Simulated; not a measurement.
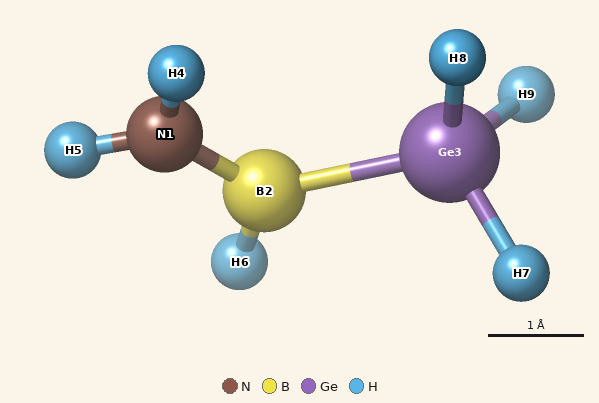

*The starting structure (ball-and-stick view, seen at a tilt; atoms are numbered from 1 in the order of the input). Sticks mark near contacts.*

Molecular dynamics of GeBNH$_{6}$ (part 1 of 2)

The run: molecular dynamics of GeBNH$_{6}$. Method and program: RKS r2SCAN-d3bj/6-31G*.

The geometry comes from this level: PBE0-D4/def2-TZVP. Figures and captions count atoms from 1; the log counts them from 0 in places.

### Output
```
Warning: the engine holds no damping parameters fitted to this dispersion correction and functional, so the run takes those fitted to r2scan beside the three-body term, which d3bj leaves out (hamiltonian.dispersion, under Limitations)
Functional definition: r2SCAN
  name "r2SCAN"
  cite "Furness, Kaplan, Ning, Perdew & Sun, J. Phys. Chem. Lett. 11, 8208 (2020) doi:10.1021/acs.jpclett.0c02405"
  cite "Furness, Kaplan, Ning, Perdew & Sun, J. Phys. Chem. Lett. 11, 9248 (2020) doi:10.1021/acs.jpclett.0c03077"
  parent r2scan
  parameter k0 = 0.174
  parameter k1 = 0.065
  parameter a1 = 4.9479
  exchange = r2scan_x(k0 = k0, k1 = k1, a1 = a1)
  correlation = r2scan_c
956 factors; their error is unknown
mean field evaluation 1: about -58768.4384 eV, gradient 5.0e1 eV
mean field evaluation 2: about -58758.7234 eV, gradient 7.9e1 eV
mean field evaluation 4: about -58773.2856 eV, gradient 3.2e0 eV
mean field evaluation 8: about -58773.3245 eV, gradient 6.0e-2 eV
mean field evaluation 16: about -58773.2884 eV, gradient 1.1e-5 eV
mean field -58773.28836320 eV, -2159.8785093819 hartree, gradient 1.0e-5 eV, S^2 0.000000; 0 other end points of the search recorded, 0 dependent functions left out
the calculation of the forces begins
reference -58773.28837409 eV, -2159.8785097823 hartree; 25, 25 occupied and 52, 52 virtual orbitals, 956 factors
md step     0: t =     0.00 fs  T =   266.7 K  F+E_penalty+E_count = -58773.32800513 eV  E_kin = 0.310224 eV  (26 SCF iters)
these checks for a lower state are left out or cut short: starts, cluster_reference, orbital_swaps, neighbouring_geometries, increment
956 factors; their error is unknown
mean field -58773.24752535 eV, -2159.8770086187 hartree, gradient 2.2e-5 eV, S^2 0.000000; 0 other end points of the search recorded, 0 dependent functions left out
[... from here on the field's lines of each further geometry are left out, up to the last ...]
md step     1: t =     2.00 fs  T =   255.2 K  F+E_penalty+E_count = -58773.28705070 eV  E_kin = 0.296917 eV  (28 SCF iters, 3 dispersion substeps)
md step     2: t =     4.00 fs  T =   200.9 K  F+E_penalty+E_count = -58773.22596526 eV  E_kin = 0.233719 eV  (28 SCF iters, 3 dispersion substeps)
md step     3: t =     6.00 fs  T =   159.9 K  F+E_penalty+E_count = -58773.17071035 eV  E_kin = 0.185999 eV  (28 SCF iters, 3 dispersion substeps)
md step     4: t =     8.00 fs  T =   174.7 K  F+E_penalty+E_count = -58773.17865431 eV  E_kin = 0.203213 eV  (29 SCF iters, 3 dispersion substeps)
md step     5: t =    10.00 fs  T =   182.5 K  F+E_penalty+E_count = -58773.15568878 eV  E_kin = 0.212255 eV  (29 SCF iters, 3 dispersion substeps)
md step     6: t =    12.00 fs  T =   155.5 K  F+E_penalty+E_count = -58773.14799904 eV  E_kin = 0.180929 eV  (29 SCF iters, 3 dispersion substeps)
md step     7: t =    14.00 fs  T =   166.6 K  F+E_penalty+E_count = -58773.14261658 eV  E_kin = 0.193760 eV  (29 SCF iters, 3 dispersion substeps)
md step     8: t =    16.00 fs  T =   183.1 K  F+E_penalty+E_count = -58773.17479550 eV  E_kin = 0.213007 eV  (30 SCF iters, 3 dispersion substeps)
md step     9: t =    18.00 fs  T =   202.7 K  F+E_penalty+E_count = -58773.15779969 eV  E_kin = 0.235771 eV  (30 SCF iters, 3 dispersion substeps)
md step    10: t =    20.00 fs  T =   194.8 K  F+E_penalty+E_count = -58773.14845719 eV  E_kin = 0.226666 eV  (29 SCF iters, 3 dispersion substeps)
md step    11: t =    22.00 fs  T =   145.8 K  F+E_penalty+E_count = -58773.08526939 eV  E_kin = 0.169673 eV  (28 SCF iters, 3 dispersion substeps)
md step    12: t =    24.00 fs  T =   156.0 K  F+E_penalty+E_count = -58773.08956792 eV  E_kin = 0.181466 eV  (28 SCF iters, 3 dispersion substeps)
md step    13: t =    26.00 fs  T =   165.7 K  F+E_penalty+E_count = -58773.10778234 eV  E_kin = 0.192769 eV  (28 SCF iters, 3 dispersion substeps)
md step    14: t =    28.00 fs  T =   200.8 K  F+E_penalty+E_count = -58773.14141069 eV  E_kin = 0.233561 eV  (28 SCF iters, 3 dispersion substeps)
md step    15: t =    30.00 fs  T =   195.3 K  F+E_penalty+E_count = -58773.13614067 eV  E_kin = 0.227244 eV  (28 SCF iters, 3 dispersion substeps)
md step    16: t =    32.00 fs  T =   155.2 K  F+E_penalty+E_count = -58773.10059894 eV  E_kin = 0.180529 eV  (29 SCF iters, 3 dispersion substeps)
md step    17: t =    34.00 fs  T =   144.7 K  F+E_penalty+E_count = -58773.08838583 eV  E_kin = 0.168391 eV  (30 SCF iters, 3 dispersion substeps)
md step    18: t =    36.00 fs  T =   246.9 K  F+E_penalty+E_count = -58773.15464357 eV  E_kin = 0.287198 eV  (27 SCF iters, 3 dispersion substeps)
md step    19: t =    38.00 fs  T =   300.7 K  F+E_penalty+E_count = -58773.19816480 eV  E_kin = 0.349857 eV  (29 SCF iters, 3 dispersion substeps)
the calculation of the forces begins
reference -58773.11055273 eV, -2159.8719749675 hartree; 25, 25 occupied and 52, 52 virtual orbitals, 956 factors
956 factors; their error is unknown
mean field evaluation 192: about -58773.1105 eV, gradient 1.3e-4 eV
mean field -58773.11054183 eV, -2159.8719745671 hartree, gradient 1.8e-5 eV, S^2 0.000000; 1 other end points of the search recorded, 0 dependent functions left out
the calculation of the forces begins
reference -58773.11055273 eV, -2159.8719749675 hartree; 25, 25 occupied and 52, 52 virtual orbitals, 956 factors
md step    20: t =    40.00 fs  T =   286.4 K  F+E_penalty+E_count = -58773.14964875 eV  E_kin = 0.333153 eV  (27 SCF iters, 3 dispersion substeps)
```

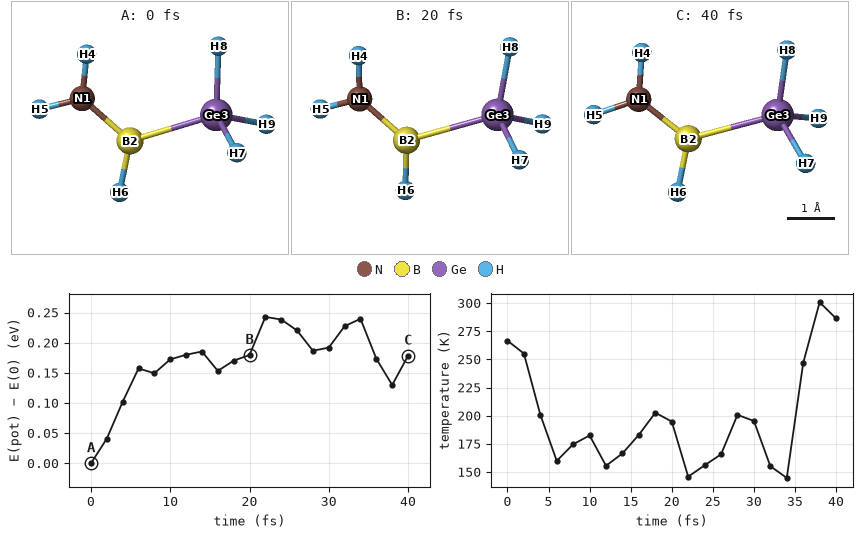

*Frames of the molecular dynamics (ball-and-stick, seen at a tilt) above the curves, on which the letters mark them.*

The trajectory kept here has 21 frames over 40 fs. The temperature starts at 267 K, ranges from 145 to 301 K and averages 199 K over the second half. The potential energy ends 0.178 eV above its first value. After an unweighted best fit of the last frame on the first, the root-mean-square displacement is 0.21 Å.

```
Total energy: -58773.14965964 eV, -2159.8734121201 hartree
Atom 0 at    -0.806617     0.907231    -1.171067 Å, force    -0.934088     0.303108    -1.372303 eV/Å
Atom 1 at     0.023639     0.819770    -0.080444 Å, force     1.128889    -0.263251     0.505084 eV/Å
Atom 2 at     0.600873    -0.967296     0.898525 Å, force    -0.528700     0.621701     0.615241 eV/Å
Atom 3 at    -1.341437     0.116219    -1.543552 Å, force     0.373178     0.425852     0.030872 eV/Å
Atom 4 at    -0.915453     1.778861    -1.733676 Å, force    -0.068150    -0.988163     0.808997 eV/Å
Atom 5 at     0.544682     1.847576     0.265681 Å, force     0.036150    -0.054377     0.105417 eV/Å
Atom 6 at     2.140605    -1.031728     1.221722 Å, force    -0.505664     0.076710    -0.122397 eV/Å
Atom 7 at     0.216626    -2.319762     0.231154 Å, force    -0.007236     0.172071     0.077235 eV/Å
Atom 8 at    -0.168613    -0.868723     2.309376 Å, force     0.505620    -0.293652    -0.648145 eV/Å
Dipole moment:    -0.313546     0.201332    -0.516461 e Å
```

### Trajectory as extended XYZ (Å, eV, eV/Å), 21 frames, from step=0 to step=20
```
9
Properties=species:S:1:pos:R:3:forces:R:3 step=0 time_fs=0.0 energy=-58773.32801 temperature=266.7
N    -0.7929    0.7604   -1.2270   -0.0311  -0.0303  -0.0310
B     0.0717    0.8202   -0.1480    0.2243  -0.0535   0.2989
Ge    0.5392   -0.8891    0.9096   -0.0583   0.1203  -0.1065
H    -1.2281   -0.0894   -1.5465   -0.1140  -0.2033  -0.0883
H    -1.0482    1.5690   -1.7711   -0.0724   0.1990  -0.1462
H     0.5332    1.8859    0.1459    0.0198   0.0726   0.0048
H     2.0499   -1.1940    0.8761    0.0337  -0.0279   0.0183
H    -0.1845   -2.1347    0.3474   -0.0054  -0.0555   0.0082
H     0.1483   -0.7747    2.3964    0.0034  -0.0214   0.0418
9
Properties=species:S:1:pos:R:3:forces:R:3 step=1 time_fs=2.0 energy=-58773.28705 temperature=255.2
N    -0.7994    0.7730   -1.2213   -0.0754  -0.5100   0.0485
B     0.0735    0.8160   -0.1452   -0.0008   0.1146  -0.0209
Ge    0.5422   -0.8923    0.9087   -0.2226  -0.0321  -0.0811
H    -1.2398   -0.0442   -1.5981   -0.1034  -0.6831   0.0835
H    -1.1135    1.5690   -1.7275   -0.0139   0.9754  -0.3189
H     0.4879    1.9105    0.1001    0.1638   0.0402   0.2624
H     2.0457   -1.1871    0.9228    0.1896  -0.0580  -0.0244
H    -0.1664   -2.1593    0.3326    0.0960   0.1728   0.0976
H     0.1374   -0.7771    2.3968   -0.0332  -0.0197  -0.0467
9
Properties=species:S:1:pos:R:3:forces:R:3 step=2 time_fs=4.0 energy=-58773.22596 temperature=200.9
N    -0.8056    0.7828   -1.2145   -0.9255   0.0730  -0.9342
B     0.0762    0.8109   -0.1413   -0.2327   0.3651  -0.3194
Ge    0.5453   -0.8957    0.9074   -0.2601  -0.1374  -0.0029
H    -1.2545   -0.0178   -1.6417    0.1699  -0.4872   0.3975
H    -1.1838    1.6033   -1.6980    0.6159   0.0145   0.4334
H     0.4455    1.9314    0.0650    0.2798  -0.0530   0.4812
H     2.0446   -1.1770    0.9659    0.2945  -0.0744  -0.0628
H    -0.1407   -2.1837    0.3299    0.1313   0.3063   0.1271
H     0.1327   -0.7815    2.3977   -0.0730  -0.0070  -0.1198
9
Properties=species:S:1:pos:R:3:forces:R:3 step=3 time_fs=6.0 energy=-58773.17071 temperature=159.9
N    -0.8157    0.7913   -1.2110   -1.0935   0.3905  -1.0383
B     0.0802    0.8071   -0.1370   -0.5690   0.5529  -0.6665
Ge    0.5483   -0.8993    0.9063   -0.0003  -0.1401   0.1708
H    -1.2617   -0.0011   -1.6700    0.2761  -0.2839   0.5199
H    -1.2237    1.6409   -1.6545    0.8937  -0.5819   0.6454
H     0.4119    1.9470    0.0533    0.3475  -0.1822   0.5977
H     2.0568   -1.1693    1.0016    0.1627  -0.0379  -0.0983
H    -0.1053   -2.2015    0.3371    0.0744   0.2834   0.0840
H     0.1310   -0.7835    2.4014   -0.0917  -0.0008  -0.2147
9
Properties=species:S:1:pos:R:3:forces:R:3 step=4 time_fs=8.0 energy=-58773.17865 temperature=174.7
N    -0.8291    0.8014   -1.2127    0.0100  -0.2678   0.1542
B     0.0844    0.8050   -0.1345   -0.9418   0.6563  -0.9766
Ge    0.5512   -0.9038    0.9062    0.4600  -0.0425   0.3224
H    -1.2484    0.0085   -1.6813    0.0575  -0.3369   0.2982
H    -1.2258    1.6553   -1.5880    0.3447   0.1499   0.0071
H     0.3891    1.9571    0.0691    0.3512  -0.3369   0.5945
H     2.0797   -1.1648    1.0310   -0.1389   0.0261  -0.1453
H    -0.0679   -2.2129    0.3479   -0.0260   0.1554   0.0112
H     0.1359   -0.7806    2.4043   -0.1167  -0.0035  -0.2658
9
Properties=species:S:1:pos:R:3:forces:R:3 step=5 time_fs=10.0 energy=-58773.15569 temperature=182.5
N    -0.8422    0.8109   -1.2158    1.1454  -1.1429   1.2272
B     0.0872    0.8046   -0.1363   -1.1700   0.6691  -1.0271
Ge    0.5539   -0.9087    0.9068    0.9057   0.1299   0.2946
H    -1.2240   -0.0002   -1.6814   -0.1526  -0.0899   0.0894
H    -1.2181    1.6740   -1.5204   -0.3159   0.8735  -0.6337
H     0.3776    1.9601    0.1103    0.2924  -0.4966   0.4694
H     2.1033   -1.1540    1.0516   -0.4085   0.0693  -0.1797
H    -0.0292   -2.2233    0.3605   -0.1295  -0.0154  -0.0726
H     0.1399   -0.7779    2.3973   -0.1671   0.0032  -0.1676
9
Properties=species:S:1:pos:R:3:forces:R:3 step=6 time_fs=12.0 energy=-58773.14800 temperature=155.5
N    -0.8512    0.8164   -1.2153    0.9682  -0.0154   1.0814
B     0.0870    0.8069   -0.1431   -1.1558   0.4516  -0.7321
Ge    0.5569   -0.9140    0.9078    1.0636   0.3922   0.0820
H    -1.2046   -0.0193   -1.6748   -0.2332   0.4404   0.0466
H    -1.2238    1.7294   -1.4777   -0.0112  -0.6360  -0.4749
H     0.3758    1.9492    0.1662    0.2283  -0.5047   0.2829
H     2.1095   -1.1393    1.0607   -0.4136   0.0595  -0.1684
H     0.0022   -2.2318    0.3778   -0.2227  -0.2139  -0.1677
H     0.1348   -0.7757    2.3807   -0.2236   0.0264   0.0503
9
Properties=species:S:1:pos:R:3:forces:R:3 step=7 time_fs=14.0 energy=-58773.14262 temperature=166.6
N    -0.8553    0.8216   -1.2120    0.7703   0.7987   0.9080
B     0.0840    0.8114   -0.1532   -0.9625  -0.0379  -0.2247
Ge    0.5606   -0.9196    0.9091    0.7863   0.5381  -0.3252
H    -1.1909   -0.0223   -1.6658   -0.3430   0.4796  -0.0711
H    -1.2349    1.7563   -1.4555    0.1462  -1.3322  -0.4243
H     0.3816    1.9196    0.2270    0.1904  -0.2602   0.1205
H     2.0952   -1.1178    1.0547   -0.0926  -0.0076  -0.0980
H     0.0215   -2.2484    0.3939   -0.2239  -0.2427  -0.1942
H     0.1207   -0.7778    2.3604   -0.2711   0.0643   0.3090
9
Properties=species:S:1:pos:R:3:forces:R:3 step=8 time_fs=16.0 energy=-58773.17479 temperature=183.1
N    -0.8573    0.8281   -1.2053    0.9750   0.2565   0.9192
B     0.0778    0.8162   -0.1644   -0.5975  -0.5859   0.4497
Ge    0.5652   -0.9251    0.9102    0.2159   0.4595  -0.7089
H    -1.1804   -0.0062   -1.6609   -0.4650   0.0206  -0.2670
H    -1.2377    1.7295   -1.4513   -0.2664  -0.1871  -0.6751
H     0.3913    1.8811    0.2851    0.1597   0.0619  -0.0039
H     2.0776   -1.0845    1.0416    0.3511  -0.0975  -0.0073
H     0.0338   -2.2787    0.4043   -0.1050  -0.0239  -0.1252
H     0.1015   -0.7885    2.3483   -0.2678   0.0959   0.4184
```

A run of the calculation behind this (9 atoms in its input) took 16 s of wall time on 2 threads of AMD EPYC 9R45. Command: `dft run in.yaml --threads 2 --pin off --events-out ev --progress --plain --max-ram 4352MiB`. The host was shared, and the program was a development build.
